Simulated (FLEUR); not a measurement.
# FeBiO3: parallel and opposed starts, part 2 of 3

Wanted: the moments of FeBiO3 and the energy of each order that was tried.

FLEUR MaX-R8.1; PBE with U = 4.5 eV on Fe d; all-electron FLAPW, Dirac cores, scalar-relativistic bands.

So far. Step 2 (Run 1 (ferro ++)): After 21 cycles the largest moment stands at 4.29 μB.

## 3. Run 2 (antiferro +-)

An opposed order shows whether neighbours prefer unlike signs.

inp.xml reads:

```
<?xml version="1.0" encoding="UTF-8" standalone="no"?>
<fleurInput fleurInputVersion="0.39">
   <comment>
      FeBiO3
   </comment>
   <calculationSetup>
      <cutoffs Kmax="4.4" Gmax="13.2" GmaxXC="13.2" numbands="0"/>
      <scfLoop itmax="120" minDistance="0.0001" maxIterBroyd="15" imix="Anderson" alpha="0.05" precondParam="0.0" spinf="2.0" sdNocoIR="T"/>
      <coreElectrons ctail="T" frcor="F" kcrel="0" coretail_lmax="0"/>
      <xcFunctional name="pbe" relativisticCorrections="F"/>
      <magnetism jspins="2"/>
      <soc l_soc="F" theta="0.0" phi="0.0" spav="F"/>
      <expertModes spex="0" secvar="F"/>
      <geometryOptimization l_f="F" forcealpha="1.0" forcemix="BFGS" epsdisp="0.00001" epsforce="0.00001"/>
      <ldaU l_linMix="F" mixParam="0.05" spinf="1.0"/>
   </calculationSetup>
   <cell>
      <bzIntegration valenceElectrons="98.0" mode="hist" fermiSmearingEnergy="0.00183747">
         <kPointListSelection listName="default-1"/>
         <xi:include xmlns:xi="http://www.w3.org/2001/XInclude" href="kpts.xml"> </xi:include>
      </bzIntegration>
      <xi:include xmlns:xi="http://www.w3.org/2001/XInclude" href="sym.xml"> </xi:include>
      <bulkLattice scale="1.0">
         <bravaisMatrix>
            <row-1>    5.2795168469074802     3.0481304728061547     8.7349440565275120</row-1>
            <row-2>   -5.2795168469074802     3.0481304728061547     8.7349440565275120</row-2>
            <row-3>    0.0000000000000000    -6.0962609454800285     8.7349440565842045</row-3>
         </bravaisMatrix>
      </bulkLattice>
   </cell>
   <atomSpecies>
      <species name="Iron (Fe) 4.001" element="Fe" atomicNumber="26">
         <mtSphere radius="2.28" gridPoints="753" logIncrement="0.016"/>
         <atomicCutoffs lmax="8" lnonsphr="6"/>
         <electronConfig flipSpins="F">
            <coreConfig>(1s1/2) (2s1/2) (2p1/2) (2p3/2)</coreConfig>
            <valenceConfig>(3s1/2) (3p1/2) (3p3/2) (4s1/2) (3d3/2) (3d5/2)</valenceConfig>
            <stateOccupation state="(3d3/2)" spinUp="2.0" spinDown="0.4"/>
            <stateOccupation state="(3d5/2)" spinUp="3.0" spinDown="0.6"/>
         </electronConfig>
         <energyParameters s="4" p="4" d="3" f="4"/>
         <ldaU l="2" U="4.5" J="0.0" l_amf="F"/>
         <lo type="SCLO" l="0" n="3" eDeriv="0"/>
         <lo type="SCLO" l="1" n="3" eDeriv="0"/>
      </species>
      <species name="Iron (Fe) -4.001" element="Fe" atomicNumber="26">
         <mtSphere radius="2.28" gridPoints="753" logIncrement="0.016"/>
         <atomicCutoffs lmax="8" lnonsphr="6"/>
         <electronConfig flipSpins="F">
            <coreConfig>(1s1/2) (2s1/2) (2p1/2) (2p3/2)</coreConfig>
            <valenceConfig>(3s1/2) (3p1/2) (3p3/2) (4s1/2) (3d3/2) (3d5/2)</valenceConfig>
            <stateOccupation state="(3d3/2)" spinUp="0.4" spinDown="2.0"/>
            <stateOccupation state="(3d5/2)" spinUp="0.6" spinDown="3.0"/>
         </electronConfig>
         <energyParameters s="4" p="4" d="3" f="4"/>
         <ldaU l="2" U="4.5" J="0.0" l_amf="F"/>
         <lo type="SCLO" l="0" n="3" eDeriv="0"/>
         <lo type="SCLO" l="1" n="3" eDeriv="0"/>
      </species>
      <species name="Bismuth (Bi)" element="Bi" atomicNumber="83">
         <mtSphere radius="2.8" gridPoints="925" logIncrement="0.015"/>
         <atomicCutoffs lmax="10" lnonsphr="8"/>
         <electronConfig flipSpins="F">
            <coreConfig>(1s1/2) (2s1/2) (2p1/2) (2p3/2) (3s1/2) (3p1/2) (3p3/2) (4s1/2) (3d3/2) (3d5/2) (4p1/2) (4p3/2) (5s1/2) (4d3/2) (4d5/2) (5p1/2) (5p3/2) (4f5/2) (4f7/2)</coreConfig>
            <valenceConfig>(6s1/2) (5d3/2) (5d5/2) (6p1/2) (6p3/2)</valenceConfig>
            <stateOccupation state="(6p1/2)" spinUp="0.500000" spinDown="0.500000"/>
            <stateOccupation state="(6p3/2)" spinUp="1.000000" spinDown="1.000000"/>
         </electronConfig>
         <energyParameters s="6" p="6" d="6" f="5"/>
         <lo type="SCLO" l="2" n="5" eDeriv="0"/>
      </species>
      <species name="Oxygen (O)" element="O" atomicNumber="8">
         <mtSphere radius="1.29" gridPoints="427" logIncrement="0.024"/>
         <atomicCutoffs lmax="6" lnonsphr="4"/>
         <electronConfig flipSpins="F">
            <coreConfig>(1s1/2)</coreConfig>
            <valenceConfig>(2s1/2) (2p1/2) (2p3/2)</valenceConfig>
            <stateOccupation state="(2p1/2)" spinUp="0.666667" spinDown="0.666667"/>
            <stateOccupation state="(2p3/2)" spinUp="1.333333" spinDown="1.333333"/>
         </electronConfig>
         <energyParameters s="2" p="2" d="3" f="4"/>
      </species>
   </atomSpecies>
   <atomGroups>
      <atomGroup species="Iron (Fe) 4.001">
         <relPos label="                   1">.2212000000 .2212000000 .2212000000</relPos>
         <force calculate="T" relaxXYZ="TTT"/>
      </atomGroup>
      <atomGroup species="Iron (Fe) -4.001">
         <relPos label="                   2">-.2788000000 -.2788000000 -.2788000000</relPos>
         <force calculate="T" relaxXYZ="TTT"/>
      </atomGroup>
      <atomGroup species="Bismuth (Bi)">
         <relPos label="                   3">.0000000000 .0000000000 .0000000000</relPos>
         <force calculate="T" relaxXYZ="TTT"/>
      </atomGroup>
      <atomGroup species="Bismuth (Bi)">
         <relPos label="                   4">1.000/2.000 1.000/2.000 1.000/2.000</relPos>
         <force calculate="T" relaxXYZ="TTT"/>
      </atomGroup>
      <atomGroup species="Oxygen (O)">
         <relPos label="                   5">.3973000000 -.4767000000 -.0577000000</relPos>
         <relPos label="                   6">-.0577000000 .3973000000 -.4767000000</relPos>
         <relPos label="                   7">-.4767000000 -.0577000000 .3973000000</relPos>
         <force calculate="T" relaxXYZ="TTT"/>
      </atomGroup>
      <atomGroup species="Oxygen (O)">
         <relPos label="                   8">.4423000000 .0233000000 -.1027000000</relPos>
         <relPos label="                   9">.0233000000 -.1027000000 .4423000000</relPos>
         <relPos label="                  10">-.1027000000 .4423000000 .0233000000</relPos>
         <force calculate="T" relaxXYZ="TTT"/>
      </atomGroup>
   </atomGroups>
   <output dos="F" band="F" slice="F">
      <bandDOS minEnergy="-.5*Htr" maxEnergy="0.5*Htr" sigma="0.015" storeEVData="T"/>
      <plotting iplot="0" polar="F">
         <plot TwoD="T" vec1="  1.0  0.0  0.0" vec2="  0.0  1.0  0.0" vec3="  0.0  0.0  1.0" zero="  0.0  0.0  0.0" file="plot"/>
      </plotting>
      <moessbauerParams electricFieldGradient="F" isomerShift="F" coreHyperfine="F" valenceHyperfine="F"/>
   </output>
</fleurInput>
```

crystal.txt reads:

```
FeBiO3
&input film=F cartesian=F /
2.79380000000  1.61300118209  4.62233333329
-2.79380000000  1.61300118209  4.62233333329
0.00000000000  -3.22600236411  4.62233333332
1.8897261246
1.0 1.0 1.0

10
26 0.22120000000  0.22120000000  0.22120000000 : 4.001
26 0.72120000000  0.72120000000  0.72120000000 : -4.001
83 0.00000000000  0.00000000000  0.00000000000
83 0.50000000000  0.50000000000  0.50000000000
8 0.39730000000  0.52330000000  0.94230000000
8 0.94230000000  0.39730000000  0.52330000000
8 0.52330000000  0.94230000000  0.39730000000
8 0.44230000000  0.02330000000  0.89730000000
8 0.02330000000  0.89730000000  0.44230000000
8 0.89730000000  0.44230000000  0.02330000000

&kpt div1=8 div2=8 div3=8 gamma=T /
```

Launch:

```bash
> OMP_NUM_THREADS=1 inpgen -f crystal.txt > inpgen.log  # inp.xml is then edited as shown
> OMP_NUM_THREADS=1 mpirun -n 4 fleur_MPI > fleur.log
```

Log:

```text
[banner, memory and clock lines left out]
Welcome to FLEUR        (www.flapw.de)
      MaX-Release 8.1          (www.max-centre.eu)

 ========== k-point set info ==========
 Selected k-point list: default-1
 k-point list type: mesh
 0 x 0 x 0
 Number of k points: 92

 ------------Calculation Setup---------------------------
 Number of PE/node        :            4
 Number of OMP-threads    :            1
 k-points in parallel     :            4
 pe's per k-point         :            1
 No of k-point loops      :           23
 Eigenvalue solver        :       lapack
 Number of basis functions:         1345
 Approximate size of matrices (H+S) per k-point:         0.054 GB
 no density matrix found ... skipping LDA+U
 Reset of history
 Iteration:     1   Distance:      26.89368766 me/bohr^3
 Iteration:     2   Distance:      23.58518506 me/bohr^3
 Iteration:     3   Distance:      19.72815105 me/bohr^3
 Iteration:     4   Distance:       9.24703567 me/bohr^3
 Iteration:     5   Distance:       8.95704847 me/bohr^3
 Iteration:     6   Distance:       5.29604360 me/bohr^3
 Iteration:     7   Distance:       3.54827027 me/bohr^3
 Iteration:     8   Distance:       0.99929527 me/bohr^3
 Iteration:     9   Distance:       1.31058197 me/bohr^3
 Iteration:    10   Distance:       0.48894883 me/bohr^3
 Iteration:    11   Distance:       0.33967791 me/bohr^3
 Iteration:    12   Distance:       0.08337399 me/bohr^3
 Iteration:    13   Distance:       0.02960634 me/bohr^3
 Iteration:    14   Distance:       0.02527394 me/bohr^3
 Iteration:    15   Distance:       0.01564538 me/bohr^3
 Iteration:    16   Distance:       0.00513688 me/bohr^3
 Iteration:    17   Distance:       0.00492554 me/bohr^3
 Iteration:    18   Distance:       0.00308743 me/bohr^3
 Iteration:    19   Distance:       0.00161121 me/bohr^3
 Iteration:    20   Distance:       0.00095122 me/bohr^3
 Iteration:    21   Distance:       0.00035116 me/bohr^3
 Iteration:    22   Distance:       0.00024611 me/bohr^3
 Iteration:    23   Distance:       0.00012941 me/bohr^3
 Iteration:    24   Distance:       0.00004174 me/bohr^3

 ********************************************************************
 Run finished successfully
 Stop message:
   all done
 ********************************************************************

--- out.xml (last complete iteration) ---
<iteration numberForCurrentRun="   24" overallNumber="   24">
         [... left out ...]
         <bandgap value="2.4925407177" units="eV"/>
         <sumValenceSingleParticleEnergies value="-20.2012327470" units="Htr"/>
         <FermiEnergy value="0.4820304281" units="Htr"/>
         <valenceDensity>
            <mtCharges spin="1">
               <mtCharge atomType="1" total="9.3255120" s="1.1608033" p="3.2039124" d="4.9015796" f="0.0428300"/>
               <mtCharge atomType="2" total="5.1753043" s="1.1484596" p="3.1917955" d="0.7738619" f="0.0443598"/>
               <mtCharge atomType="3" total="6.5257353" s="0.8648274" p="0.5069068" d="5.0657306" f="0.0625467"/>
               <mtCharge atomType="4" total="6.5308930" s="0.8637815" p="0.5125783" d="5.0653064" f="0.0629998"/>
               <mtCharge atomType="5" total="2.0442508" s="0.6429919" p="1.3994941" d="0.0015660" f="0.0001648"/>
               <mtCharge atomType="6" total="2.0059738" s="0.6413043" p="1.3632506" d="0.0012745" f="0.0001207"/>
            </mtCharges>
            <mtCharges spin="2">
               <mtCharge atomType="1" total="5.1752711" s="1.1484431" p="3.1917739" d="0.7738623" f="0.0443614"/>
               <mtCharge atomType="2" total="9.3255039" s="1.1608055" p="3.2039162" d="4.9015680" f="0.0428286"/>
               <mtCharge atomType="3" total="6.5309099" s="0.8637826" p="0.5125892" d="5.0653090" f="0.0630016"/>
               <mtCharge atomType="4" total="6.5257234" s="0.8648266" p="0.5068998" d="5.0657286" f="0.0625451"/>
               <mtCharge atomType="5" total="2.0059857" s="0.6413048" p="1.3632619" d="0.0012745" f="0.0001207"/>
               <mtCharge atomType="6" total="2.0442638" s="0.6429927" p="1.3995063" d="0.0015659" f="0.0001648"/>
            </mtCharges>
            <spinDependentCharge spin="1" total="49.0000000" interstitial="9.2918815" mtSpheres="39.7081185"/>
            <spinDependentCharge spin="2" total="49.0000000" interstitial="9.2918433" mtSpheres="39.7081567"/>
            <totalCharge value="98.0000000000"/>
         </valenceDensity>
         [... left out ...]
         <magneticMomentsInMTSpheres units="muBohr">
            <globalMagMoment atomType="1" vec="0.00000   0.00000   4.15024"/>
            <localMagMoment atomType="1" vec="0.00000   0.00000   4.15024"/>
            <globalMagMoment atomType="2" vec="0.00000   0.00000  -4.15020"/>
            <localMagMoment atomType="2" vec="0.00000   0.00000  -4.15020"/>
            <globalMagMoment atomType="3" vec="0.00000   0.00000  -0.00517"/>
            <localMagMoment atomType="3" vec="0.00000   0.00000  -0.00517"/>
            <globalMagMoment atomType="4" vec="0.00000   0.00000   0.00517"/>
            <localMagMoment atomType="4" vec="0.00000   0.00000   0.00517"/>
            <globalMagMoment atomType="5" vec="0.00000   0.00000   0.03827"/>
            <localMagMoment atomType="5" vec="0.00000   0.00000   0.03827"/>
            <globalMagMoment atomType="6" vec="0.00000   0.00000  -0.03829"/>
            <localMagMoment atomType="6" vec="0.00000   0.00000  -0.03829"/>
         </magneticMomentsInMTSpheres>
         [... left out ...]
         <totalEnergy value="   -46160.0140845783" units="Htr">
            <sumOfEigenvalues value="   -28379.8861755724">
               <coreElectrons value="-28359.6849428255"/>
               <valenceElectrons value="-20.2012327470"/>
            </sumOfEigenvalues>
            <densityCoulombPotentialIntegral value="-80648.6315534521"/>
            <densityEffectivePotentialIntegral value="-81903.6955419915"/>
            <chargeDenXCDenIntegral value="-960.6709321602"/>
            <FockExchangeEnergyValence value="0.0000000000"/>
            <FockExchangeEnergyCore value="0.0000000000"/>
         [... left out ...]
            <dftUCorrection value="-0.8207533934"/>
            <tkbTimesEntropy value="0.0000000000"/>
            <freeEnergy value="-46160.0140845783"/>
            <extrapolationTo0K value="-46160.0140845783"/>
         </totalEnergy>
         [... left out ...]
         <ldaUDensityMatrixConvergence>
            <distance spin="1" distance="0.000001"/>
            <distance spin="2" distance="0.000001"/>
         </ldaUDensityMatrixConvergence>
         <densityConvergence units="me/bohr^3">
            <chargeDensity spin="1" distance="0.0000259395"/>
            <chargeDensity spin="2" distance="0.0000249568"/>
            <overallChargeDensity distance="0.0000417379"/>
            <spinDensity distance="0.0000291435"/>
         </densityConvergence>
      </iteration>
```

Elapsed: 19 min, on 4 MPI ranks of Intel Xeon 6975P-C (Granite Rapids), shared host; peak memory 1.2 GiB.

Spin moment in the muffin-tin sphere by atom:

```tsv
atom	spin moment in the muffin-tin sphere (μB)
Fe1	4.15
Fe2	-4.15
Bi3	-0.01
Bi4	0.01
O5	0.04
O6	0.04
O7	0.04
O8	-0.04
O9	-0.04
O10	-0.04
```

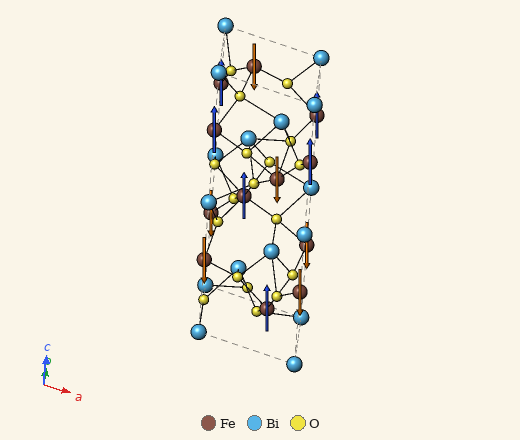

Spin moment in the muffin-tin sphere as arrows, the longest 4.15 μB. Up and down stand for the sign. Arrows give size and sign along the axis of quantisation, drawn up and down the page. The two directions have two colours. Bonds to atoms that aren't drawn are left out. Some periodic images of atoms are drawn too.

This step gave:

```yaml
free_energy: -1256077.9724 eV
program_s_band_gap_on_this_mesh_in_a_metal_only_a_level_spacing: 2.493 eV
magnetization: 0 μB
final_state: antiferromagnetic
```

It lies 233 meV a seeded atom under the first start, and its largest moment is 4.15 μB against 4.29 μB.

## 4. The states side by side

Free energies are divided by the number of seeded atoms.

Orders:

```tsv
start	final state	typed order kept	energy over the lowest (meV a seeded atom)	largest sphere moment (μB)	net moment (μB a primitive cell)	mesh matched	CPU time (s)
ferro ++	ferromagnetic	yes	233.4	4.285	10	yes	2884
antiferro +-	antiferromagnetic	yes	0	4.15	0	yes	4624
```

[end of part 2 of 3]

[Logs and program files are shortened in this print: banners, set-up blocks, solver, clock and traceback lines can be left out without a mark of their own.]

[Logs are printed without paths, hosts, clocks, repeated set-up lines and the standing remarks that a program may print on its own settings, such as how far it seeks lower states.]

[Hosts, paths, dates, database ids (printed as entryN), source tags and the programs' standing remarks are cut or masked in the printed files.]

[Where a cell is said to come from a database of computed structures, the database is the Materials Project.]
